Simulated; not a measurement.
# AgI: the dielectric function

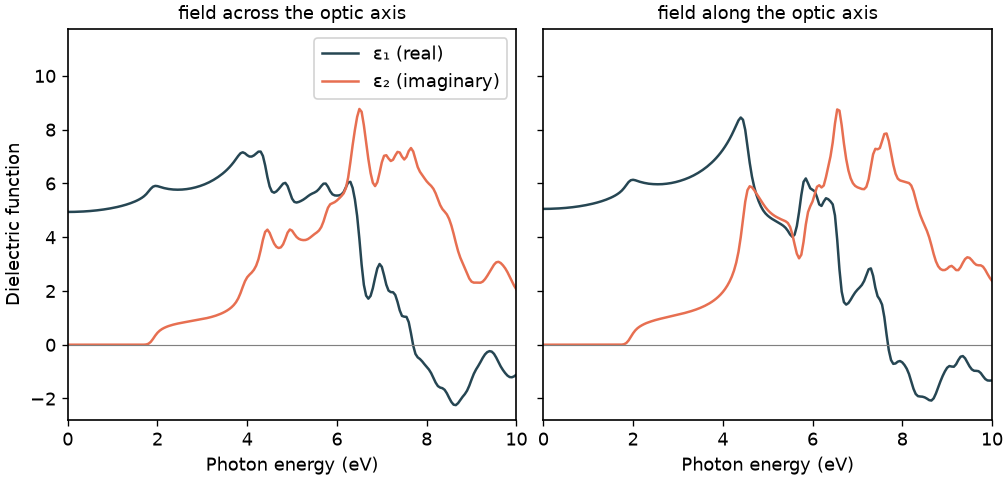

AgI in the hexagonal space group P6₃mc, with a = 4.590 Å and c = 7.520 Å. The program computed the response with r²SCAN, from independent transitions between the bands, on a mesh of 6 × 6 × 3 k-points, with Gaussian lines of 0.17 eV full width.

The curve of ε₁ starts from ε∞ = 4.94 with the field across the optic axis, which gives a refractive index of 2.22 for light well below the gap. ε₂ is largest at 6.5 eV, where it reaches 8.77, with further clear peaks at 4.4, 7.6 and 9.6 eV. ε₁ turns negative at 7.7 eV. With the field along the optic axis, ε₁ starts from 5.05 (an index of 2.25). ε₂ is largest at 6.5 eV, where it reaches 8.75, with further clear peaks at 4.6 and 7.6 eV. ε₁ turns negative at 7.7 eV. The smallest vertical gap on the mesh is 1.87 eV.

Small bumps, above all near the onset, can be left over from the k-mesh. The attraction between electron and hole is left out; it would move strength to lower energies. Local fields are left out too. Two errors of the gap work against each other: r²SCAN as a rule makes it too small, and leaving out spin–orbit coupling, which is sizeable for I, as a rule makes it too large.

Cost of the run (SCF and optical response, r2SCAN, AgI, 4 atoms, k-mesh 6×6×3, cutoff 500 eV, dense mesh 6×6×3): 85 s of wall time on 4 threads of Intel Xeon at 2.70GHz, shared host.
